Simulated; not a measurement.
Pt

The calculation's input:

```
crystal:
  lattice:
    - [2.7251897179, -0.0363812827, 0.0]
    - [-1.394101974, 2.3782741672, 0.0]
    - [0.0, 0.0, 4.189160539]
  atoms:
    - { symbol: Pt, position: [0.6666666667, 0.3333333333, 0.75] }
    - { symbol: Pt, position: [0.3333333333, 0.6666666667, 0.25] }
basis:
  ecutwfc: 420
kpoints:
  mp_grid: { grid: [18, 18, 10] }
hamiltonian:
  xc: pbesol
scf:
  occupations: { method: gaussian, width: 0.15 }
output:
  forces: true
  stress: true
  eigenvalues: true
  write_density: true
  write_potential: true
  elf: true
  volumetric_format: npy
```

Command:

```sh
dft run input.yaml --threads 1 --pin off --max-ram 2048MiB --backend cpu --events-out ev --progress --plain --runs-dir out
```

Below, planes, directions and counts refer to the conventional cell (a = 2.69 Å, b = 4.19 Å, c = 2.73 Å, α = 90.00°, β = 118.85°, γ = 90.00°).

Space group P2₁/m; a structure from a database of computed crystals, not necessarily the ambient phase; changed on purpose from its base cell (engineering shear strain xy -0.0267, normal strain along z -0.1100); computed pressure about 47 GPa in this cell.

The calculation used DFT PBEsol, scalar-relativistic, plane waves, PAW.

Q: What will maps of the valence pseudo-density and electron localisation function show?

A: Pt–Pt (2.61 Å): the density is about 0.52 e/Å³ at the midpoint; the ELF is about 0.30 at the midpoint; no localised pair shows between them.
Pt–Pt (2.69 Å): the density is about 0.44 e/Å³ at the midpoint; the ELF is about 0.30 at the midpoint: no localised pair shows between them.
Pt–Pt (2.76 Å): ρ at the midpoint is about 0.4 e/Å³; the ELF is about 0.25 at the midpoint (no localised pair shows between them).

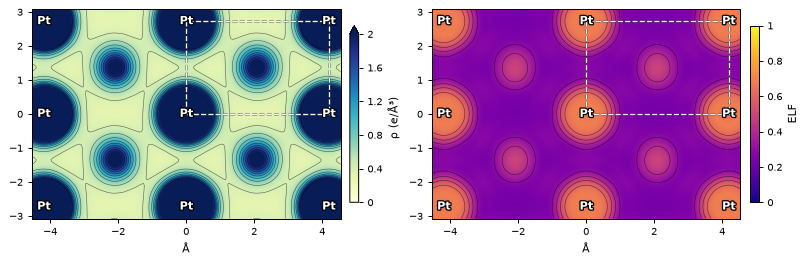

Computed valence pseudo-density and electron localisation function on the (100) plane of the conventional cell, in this order. Atoms just off the plane (Pt, 0.8 Å away) can leave unmarked features too.

Core electrons are frozen (PAW), and the valence fields are smoothed inside the atomic spheres.

Cost: the PBEsol single point behind this (2 atoms in its input) took 60 s of wall time on one thread of Arm Neoverse N1, with a peak memory of 0.65 GiB. The host was shared, and the program was a development build.
